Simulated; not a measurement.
# Charge states of Ti_Al in AlP

Ti on an Al site (Ti_Al) in AlP (F4̄3m), in a supercell of 54 atoms. The energies are r²SCAN results of an electronic-structure code. Formation energies are given with chemical potentials of the pure elements. For Al that is the Al-rich limit. Other conditions shift all charge states alike, by an amount that depends on the compounds of Ti too. The solid line is the lowest formation energy, dotted lines continue each charge state, and the slope is the charge.

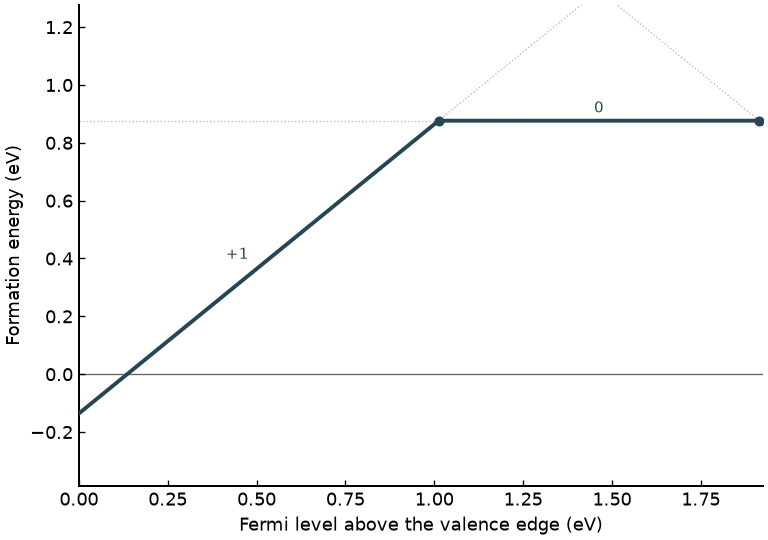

From the valence edge to the conduction edge the lowest charge state goes +1 → 0 → −1. The transition levels are ε(+1/0) = 1.01 eV and ε(0/−1) = 1.91 eV above the valence edge. ε(0/−1) lies so close to a band edge that a cell of 54 atoms can't tell it from a shallow level. The formation energy is negative below about 0.1 eV; the crystal would take up the defect until the Fermi level leaves that range.

| charge state | formation energy at the valence edge (eV) | at the conduction edge (eV) |
| --- | --- | --- |
| +1 | −0.14 | 1.79 |
| 0 | 0.88 | 0.88 |
| −1 | 2.79 | 0.87 |

Charge states from +1 to −1 were run. Charged states carry corrections for the periodic images and the potential's zero, of up to 0.27 eV. The gap is 1.92 eV in r²SCAN, as a rule still less than the measured one. Ti is taken from the pure element. If one of its compounds is more stable under these conditions, the defect costs more, by the same amount in every charge state.

Values given without a source come from calculations.

Wall times in the study that this comes from, which may hold more runs than are used here, all on 4 threads of Arm Neoverse V2, shared host:

| run | level | formula | atoms | charge | k-mesh | cutoff | runs | wall time |
| --- | --- | --- | --- | --- | --- | --- | --- | --- |
| relaxation of atoms | r2SCAN | TiAl26P27 | 54 | -1 | 2×2×2 | 500 eV | 1 | 11 min |
| relaxation of atoms | r2SCAN, spin-polarised | TiAl26P27 | 54 | -1 | 2×2×2 | 500 eV | 1 | 8.1 min |
| relaxation of atoms | r2SCAN, spin-polarised | TiAl26P27 | 54 | 0 | 2×2×2 | 500 eV | 1 | 8.9 min |
| relaxation of atoms | r2SCAN | TiAl26P27 | 54 | +1 | 2×2×2 | 500 eV | 1 | 3.5 min |
| relaxation of atoms | r2SCAN | AlP | 2 | 0 | 6×6×6 | 500 eV | 1 | 1.4 s |
| SCF, from a saved state | r2SCAN | TiAl26P27 | 54 | -1 | 2×2×2 | 500 eV | 1 | 56 s |
| SCF, from a saved state | r2SCAN, spin-polarised | TiAl26P27 | 54 | 0 | 2×2×2 | 500 eV | 3 | 4 to 5.3 min each |
| SCF and fields at the nuclei, from a saved state | r2SCAN, spin-polarised | TiAl26P27 | 54 | -1 | 2×2×2 | 500 eV | 1 | 92 s |
| SCF and fields at the nuclei, from a saved state | r2SCAN, spin-polarised | TiAl26P27 | 54 | 0 | 2×2×2 | 500 eV | 1 | 90 s |
| SCF, from a saved state | r2SCAN | TiAl26P27 | 54 | +1 | 2×2×2 | 500 eV | 1 | 36 s |
| SCF and bands | r2SCAN | AlP | 2 | 0 | 6×6×6 | 500 eV | 1 | 2.3 s |
| place-levels (post-processing) | r2SCAN | TiAl26P27 | 54 | 0 | – | – | 1 | 0.36 s |

Each time is that of one step. Some steps read the files of earlier runs, which need not all be listed here.
